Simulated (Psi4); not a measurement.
**SO2 (sulfur dioxide) at B2PLYP/cc-pVTZ (density fitting, density fitting for correlation, sweep point 6)**

Aim: the vertical ionisation energy of SO2 (sulfur dioxide) at B2PLYP/cc-pVTZ (density fitting, density fitting for correlation, sweep point 6), from 2 runs. 

The calculation is run with Psi4 1.11.

**What is known from experiment.**

In its ground state SO$_2$ is a bent molecule with two equivalent, short S–O bonds of multiple-bond character, whose motions are a symmetric stretch $\nu_1$, a bend $\nu_2$ and an antisymmetric stretch $\nu_3$.

For the ground state, FTIR absorption of 1000 µL/L SO$_2$ in SF$_6$ at about atmospheric pressure has its characteristic peak at $1360$ cm$^{-1}$ [2]. The source calls this the symmetrical stretch [2], but the position is that of $\nu_3$; $\nu_1$ lies well below it. The monomer in its stable site in solid argon at 10 K has $\nu_3$ at $1355.0$ cm$^{-1}$ [3], and the small difference may come from the matrix.

Most of the values here are for the excited $\tilde{C}\,^1B_2$ state. Its 0–0 origin, from rotationally resolved UV spectra of earlier work, is $42573.450 \pm 0.004$ cm$^{-1}$ (uncertainties for this state are $2\sigma$) [1]. This origin includes the change in zero-point energy, which puts it roughly 700 cm$^{-1}$ below the difference between the potential minima. The same earlier work gives $\nu_2 = 377.483 \pm 0.004$ cm$^{-1}$, and a Coriolis-deperturbed fit based on earlier data gives $\nu_1 = 960.047 \pm 0.019$ cm$^{-1}$ [1].

IR-UV double resonance fluorescence in a supersonic jet places the $\nu_3$ fundamental at $212.576 \pm 0.006$ cm$^{-1}$ and the deperturbed levels $(0,0,3)$ and $(0,0,5)$ at $890.943 \pm 0.011$ and $1595.795 \pm 0.013$ cm$^{-1}$ [1]. The step from one to three quanta is thus 678 cm$^{-1}$, more than three times the fundamental, so no harmonic ladder describes this mode. Combination levels include $(0,1,1)$ at $582.196 \pm 0.010$ cm$^{-1}$, also deperturbed, and $(1,0,1)$ at $1261.311 \pm 0.007$ cm$^{-1}$ [1].

The effective rotational constants of the $\tilde{C}$ zero-point level, again from earlier work, are $A = 1.15050 \pm 0.00009$, $B = 0.34751 \pm 0.00005$ and $C = 0.26537 \pm 0.00004$ cm$^{-1}$ [1]. With one quantum of $\nu_3$ they become $1.1474 \pm 0.0016$, $0.3444 \pm 0.0005$ and $0.2614 \pm 0.0004$ cm$^{-1}$ [1].

In the absorption band between 190 and 220 nm, trace SO$_2$ in SF$_6$ has a peak at $205.79$ nm, located from the common zero of first-derivative spectra taken with an excimer lamp [4]. It is a single vibronic feature and not a vertical excitation energy.

Double ionisation of an effusive jet by $40.81$ eV photons, followed by electron and ion coincidences, yields O$_2^+$ + S$^+$ with an onset at about $35.3$ eV and peak intensity at about $36.2$ eV [5]. The channel arises from dication states in the region of $^3B_1$, $^1B_1$ and $^1B_2$, and its onset is well above the thermodynamic threshold for ground-state products [5].

Sources

[1] "Observation of b$_2$ symmetry vibrational levels of the SO$_2$ $\tilde{\mbox{C}}$ $^1$B$_2$ state: Vibrational level staggering, Coriolis interactions, and rotation-vibration constants" (2016, arXiv:1604.06817)
[2] "Electrochemical and Infrared Absorption Spectroscopy Detection of SF6 Decomposition Products" (2017, doi:10.3390/s17112627)
[3] "Structure and IR Spectroscopic Properties of HNCO Complexes with SO2 Isolated in Solid Argon" (2021, doi:10.3390/molecules26216441)
[4] "Application of Excimer Lamp in Quantitative Detection of SF6 Decomposition Component SO2" (2021, doi:10.3390/s21248165)
[5] "Abiotic molecular oxygen production -- ionic pathway from sulphur dioxide" (2021, arXiv:2108.12672)

The runs below aren't set against these values.

### Step 1. Starting point

SO2: 3 atoms, total charge 0, spin state singlet. SMILES: `O=S=O`. The coordinates come from a PBE0-D4/def2-TZVP relaxation.

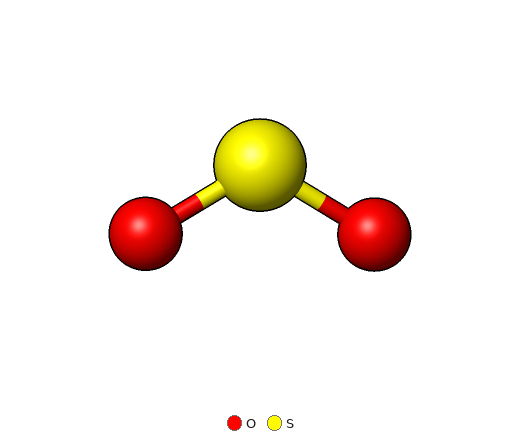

Viewed from a chosen angle; oxygen red, sulfur yellow.

### Step 2. A single-point energy at B2PLYP/cc-pVTZ (density fitting, density fitting for correlation, sweep point 6)

Input file calc.dat:

```
memory 1600 MB

molecule {
  0 1
  O     -1.84138693     1.22057410    -0.86834805
  S      0.50931899     0.67535032     0.35298194
  O      1.33206795    -1.89592443     0.51536611
  units bohr
  symmetry c1
}

set {
  puream               true
  scf_type             df
  dft_radial_points    99
  dft_spherical_points 590
  num_frozen_docc      7
}

energy('b2plyp/cc-pVTZ')
```

On the command line:

```console
$ psi4 calc.dat calc.out -n 1
```

calc.out:

```text
Psi4 1.11 release

   => Loading Basis Set <=

    Name: CC-PVTZ
    Role: ORBITAL
    Keyword: BASIS

         ---------------------------------------------------------
                                   SCF
                              RKS Reference
                        1 Threads,   1525 MiB Core
         ---------------------------------------------------------

  ==> Geometry <==

    Molecular point group: c1
    Full point group: Cs

    Geometry (in Bohr), charge = 0, multiplicity = 1:

       Center              X                  Y                   Z               Mass
    ------------   -----------------  -----------------  -----------------  -----------------
         O           -2.186271542998     1.056891976822     0.000000000000    15.994914619570
         S            0.462242011444     0.509068840205    -0.000000000000    31.972071174400
         O            1.262300715945    -2.074464472757     0.000000000000    15.994914619570

  Running in c1 symmetry.

  Rotational constants: A =      1.99168  B =      0.34691  C =      0.29545 [cm^-1]
  Rotational constants: A =  59709.03123  B =  10400.21748  C =   8857.41784 [MHz]
  Nuclear repulsion =  108.393821819493866

  Charge       = 0
  Multiplicity = 1
  Electrons    = 32
  Nalpha       = 16
  Nbeta        = 16

  ==> Algorithm <==

  SCF Algorithm Type is DF.
  DIIS enabled.
  MOM disabled.
  Fractional occupation disabled.
  Guess Type is SAD.
  Energy threshold   = 1.00e-06
  Density threshold  = 1.00e-06
  Integral threshold = 1.00e-12

  ==> Primary Basis <==

  Basis Set: CC-PVTZ
    Blend: CC-PVTZ
    Number of shells: 32
    Number of basis functions: 94
    Number of Cartesian functions: 109
    Spherical Harmonics?: true
    Max angular momentum: 3

  ==> DFT Potential <==

   => LibXC <=

    Version 7.1.2

   => Composite Functional: B2PLYP <=

    B2PLYP Double Hybrid Exchange-Correlation Functional

    Deriv               =              1
    GGA                 =           TRUE
    Meta                =          FALSE

    Exchange Hybrid     =           TRUE
    MP2 Hybrid          =           TRUE

   => Exchange Functionals <=

    0.4700     XC_GGA_X_B88

   => Exact (HF) Exchange <=

    0.5300               HF

   => Correlation Functionals <=

    0.7300     XC_GGA_C_LYP

   => MP2 Correlation <=

    0.2700       MP2

   => LibXC Density Thresholds  <==

    XC_GGA_C_LYP:  1.00E-14
    XC_GGA_X_B88:  1.00E-15

   => Molecular Quadrature <=

    Radial Scheme          =       TREUTLER
    Pruning Scheme         =           NONE
    Nuclear Scheme         =       TREUTLER

    Blocking Scheme        =         OCTREE
    BS radius alpha        =              1
    Pruning alpha          =              1
    Radial Points          =             99
    Spherical Points       =            590
    Total Points           =         166130
    Total Blocks           =           1289
    Max Points             =            256
    Max Functions          =             94
    Weights Tolerance      =       1.00E-15

   => Loading Basis Set <=

    Name: (CC-PVTZ AUX)
    Role: JKFIT
    Keyword: DF_BASIS_SCF

  ==> Integral Setup <==

  DFHelper Memory: AOs need 0.021 GiB; user supplied 0.733 GiB.
  SCF_SUBTYPE=INCORE selected. In-core MEM_DF algorithm will be used.
  Using in-core AOs.

  ==> MemDFJK: Density-Fitted J/K Matrices <==

    J tasked:                   Yes
    K tasked:                   Yes
    wK tasked:                   No
    Memory [MiB]:               750
    Algorithm:                 Core
    Schwarz Cutoff:           1E-12
    Mask sparsity (%):       0.0000
    Fitting Condition:        1E-10

   => Auxiliary Basis Set <=

  Basis Set: (CC-PVTZ AUX)
    Blend: CC-PVTZ-JKFIT
    Number of shells: 87
    Number of basis functions: 279
    Number of Cartesian functions: 337
    Spherical Harmonics?: true
    Max angular momentum: 4

  Cached 100.0% of DFT collocation blocks in 0.385 [GiB].

  Minimum eigenvalue in the overlap matrix is 3.4651524258E-03.
  Reciprocal condition number of the overlap matrix is 8.3704532253E-04.
    Using symmetric orthogonalization.

  ==> Pre-Iterations <==

  SCF Guess: Superposition of Atomic Densities via on-the-fly atomic UHF (no occupation information).

   -------------------------
    Irrep   Nso     Nmo
   -------------------------
     A         94      94
   -------------------------
    Total      94      94
   -------------------------

  ==> Iterations <==

                           Total Energy        Delta E     RMS |[F,P]|

   @DF-RKS iter SAD:  -548.12741472730454   -5.48127e+02   0.00000e+00
   @DF-RKS iter   1:  -548.08399329199437    4.34214e-02   7.49702e-03 DIIS/ADIIS
   @DF-RKS iter   2:  -547.93234869183539    1.51645e-01   1.02702e-02 DIIS/ADIIS
   @DF-RKS iter   3:  -548.25939749557165   -3.27049e-01   3.49186e-04 DIIS/ADIIS
   @DF-RKS iter   4:  -548.25978303859006   -3.85543e-04   9.12794e-05 DIIS
   @DF-RKS iter   5:  -548.25982614875852   -4.31102e-05   1.80624e-05 DIIS
   @DF-RKS iter   6:  -548.25982846991167   -2.32115e-06   5.02109e-06 DIIS
   @DF-RKS iter   7:  -548.25982874319345   -2.73282e-07   1.31620e-06 DIIS
   @DF-RKS iter   8:  -548.25982875530531   -1.21119e-08   3.17900e-07 DIIS
  Energy and wave function converged.

  ==> Post-Iterations <==

   Electrons on quadrature grid:
      Ntotal   =   32.0000004968 ; deviation = 4.968e-07

    Orbital Energies [Eh]
    ---------------------

    Doubly Occupied:

       1A    -90.373703     2A    -19.785871     3A    -19.785851
       4A     -8.544685     5A     -6.391963     6A     -6.390258
       7A     -6.386771     8A     -1.299870     9A     -1.200462
      10A     -0.734998    11A     -0.580345    12A     -0.578729
      13A     -0.569228    14A     -0.437196    15A     -0.436724
      16A     -0.401442

    Virtual:

      17A     -0.070568    18A      0.111436    19A      0.126978
      20A      0.283147    21A      0.294294    22A      0.337943
      23A      0.364025    24A      0.423885    25A      0.459658
      26A      0.510089    27A      0.558915    28A      0.583058
      29A      0.675794    30A      0.685761    31A      0.750324
      32A      0.766652    33A      0.835254    34A      0.991093
      35A      1.225581    36A      1.320225    37A      1.360674
      38A      1.381294    39A      1.447681    40A      1.495999
      41A      1.535833    42A      1.564261    43A      1.592674
      44A      1.634499    45A      1.654973    46A      1.681513
      47A      1.699869    48A      1.783335    49A      1.890501
      50A      1.913658    51A      1.969756    52A      2.002794
      53A      2.026006    54A      2.233427    55A      2.402117
      56A      2.402722    57A      2.474845    58A      2.502295
      59A      2.562950    60A      2.679794    61A      2.726408
      62A      3.829095    63A      3.882442    64A      3.918762
      65A      3.937038    66A      4.069307    67A      4.866723
      68A      5.248630    69A      5.253763    70A      5.258797
      71A      5.264217    72A      5.272347    73A      5.340345
      74A      5.350475    75A      5.392114    76A      5.453906
      77A      5.556157    78A      5.579401    79A      5.601304
      80A      5.736689    81A      5.893364    82A      5.941731
      83A      6.401123    84A      6.443680    85A      6.459605
      86A      6.484125    87A      6.822891    88A      6.826005
      89A      6.863960    90A      6.936937    91A      7.082067
      92A      7.096137    93A      8.998437    94A      9.533942

    Final Occupation by Irrep:
              A
    DOCC [    16 ]
    NA   [    16 ]
    NB   [    16 ]

  @DF-RKS Final Energy:  -548.25982875530531

   => Energetics <=

    Nuclear Repulsion Energy =            108.3938218194938656
    One-Electron Energy =                -970.8487586246851606
    Two-Electron Energy =                 334.6782571656605114
    DFT Exchange-Correlation Energy =     -20.4831491157744772
    Empirical Dispersion Energy =           0.0000000000000000
    VV10 Nonlocal Energy =                  0.0000000000000000
    Total Energy =                       -548.2598287553053069

Computation Completed

Properties will be evaluated at   0.000000,   0.000000,   0.000000 [a0]

Properties computed using the SCF density matrix

 Multipole Moments:

 ------------------------------------------------------------------------------------
     Multipole            Electronic (a.u.)      Nuclear  (a.u.)        Total (a.u.)
 ------------------------------------------------------------------------------------

 L = 1.  Multiply by 2.5417464519 to convert [e a0] to [Debye]
 Dipole X            :          0.5000918            0.0041056            0.5041974
 Dipole Y            :          0.5507823            0.0045215            0.5553038
 Dipole Z            :          0.0000000           -0.0000000            0.0000000
 Magnitude           :                                                    0.7500515

 ------------------------------------------------------------------------------------

	total time  =          5 seconds =       0.08 minutes

   => Loading Basis Set <=

    Name: (CC-PVTZ AUX)
    Role: RIFIT
    Keyword: DF_BASIS_MP2

	 --------------------------------------------------------
	                          DF-MP2
	      2nd-Order Density-Fitted Moller-Plesset Theory
	              RMP2 Wavefunction,   1 Threads

	 --------------------------------------------------------

   => Auxiliary Basis Set <=

  Basis Set: (CC-PVTZ AUX)
    Blend: CC-PVTZ-RI
    Number of shells: 78
    Number of basis functions: 284
    Number of Cartesian functions: 358
    Spherical Harmonics?: true
    Max angular momentum: 4

	 --------------------------------------------------------
	                 NBF =    94, NAUX =   284
	 --------------------------------------------------------
	   CLASS    FOCC     OCC    AOCC    AVIR     VIR    FVIR
	   PAIRS       7      16       9      78      78       0
	 --------------------------------------------------------

	-----------------------------------------------------------
	 ==================> DF-MP2 Energies <====================
	-----------------------------------------------------------
	 Reference Energy          =    -548.2598287553053069 [Eh]
	 Singles Energy            =      -0.0000000000000000 [Eh]
	 Same-Spin Energy          =      -0.2216751497879482 [Eh]
	 Opposite-Spin Energy      =      -0.5926646300558043 [Eh]
	 Correlation Energy        =      -0.8143397798437524 [Eh]
	 Total Energy              =    -549.0741685351490560 [Eh]
	-----------------------------------------------------------
	 ================> DF-SCS-MP2 Energies <==================
	-----------------------------------------------------------
	 SCS Same-Spin Scale       =       0.3333333333333333 [-]
	 SCS Opposite-Spin Scale   =       1.2000000000000000 [-]
	 SCS Same-Spin Energy      =      -0.0738917165959827 [Eh]
	 SCS Opposite-Spin Energy  =      -0.7111975560669651 [Eh]
	 SCS Correlation Energy    =      -0.7850892726629478 [Eh]
	 SCS Total Energy          =    -549.0449180279682651 [Eh]
	-----------------------------------------------------------

    B2PLYP Energy Summary
    ---------------------
    DFT Reference Energy                  =  -548.2598287553053069
    Scaled MP2 Correlation                =    -0.2198717405578132
    @Final double-hybrid DFT total energy =  -548.4797004958630851

	total time  =          1 seconds =       0.02 minutes

    Psi4 run time: 0:00:05.81
```

Run time: 7.5 s. Hardware: 1 thread of Intel Xeon at 2.70GHz, shared host; peak memory 0.72 GiB.

[end of part 1 of 2]
